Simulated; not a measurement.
# Al₃Ir seen along its three axes

Al₃Ir in the hexagonal space group P6₃/mmc, a = 4.267 Å and c = 7.734 Å. This is the relaxed structure, by PBEsol.

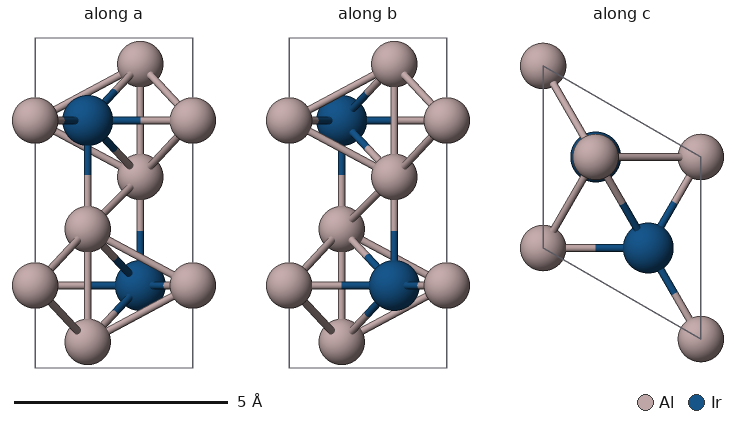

Down c the outline of the cell is a rhombus with angles of 60° and 120°, 4.27 Å on a side. The other two views show the cell's height c = 7.73 Å.

Atoms that lie behind one another merge in such a view: the 14 balls drawn show at 10 places down a, 10 places down b and 6 places down c.

Whether Al₃Ir takes this structure at room conditions isn't tested here.

Run time: 9.9 s on 4 threads of Arm Neoverse V1, shared host (cell relaxation, PBEsol, Al3Ir, 8 atoms, k-mesh 10×10×5, cutoff 420 eV).
